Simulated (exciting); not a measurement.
Two BSE runs for the Cl L₂,₃ edge of Sr2NCl, space group R-3m. Run A: exciting, all-electron LAPW+lo, LDA, exchange and screened direct term (singlet BSE), 3×3×3 shifted k points, 42 conduction bands, |G+q| up to 3 bohr⁻¹ (2.5 in the exchange term), full RPA screening with nempty = 71, Lorentzian half width 0.45 eV. Run B has a fault in its input.

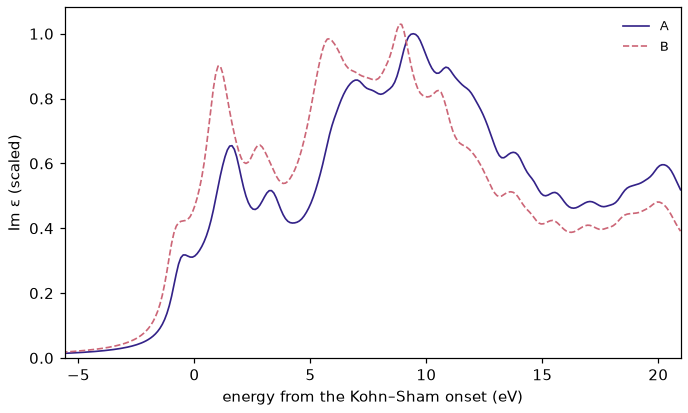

Energy from the Kohn–Sham onset, core level to the lowest empty state found on the meshes used; one zero for both, scaled to A's maximum.

**Question.** What most likely went wrong in run B?

Far too few empty states in the screening (empty states in the screening from 71 to 8). Against run A the r.m.s. difference is 24 %. The highest maximum lies at 8.8 eV (1.03), against 9.4 eV (1.00). The first bright state moves from -0.69 to -0.95 eV. Too few states underscreen, so the attraction is too strong. Other settings could leave a like mark; this is the change that was made.

Wall times in the study that this comes from, which may hold more runs than are used here (exciting, LDA, LAPW, Sr2NCl, 4 atoms, k-mesh 3×3×3), all on 4 MPI ranks of Arm Neoverse V2, shared host:

| run | empty bands | runs | wall time |
| --- | --- | --- | --- |
| SCF | – | 2 | 22 s each |
| core-level BSE | 42 | 1 | 27 min |
| core-level BSE, from stored matrix elements (altered settings) | 42 | 1 | 12 min |

Each time is that of one step. Some steps read the files of earlier runs, which need not all be listed here.

[Hosts, paths, dates, database ids (printed as entryN), source tags and the programs' standing remarks are cut or masked in the printed files.]
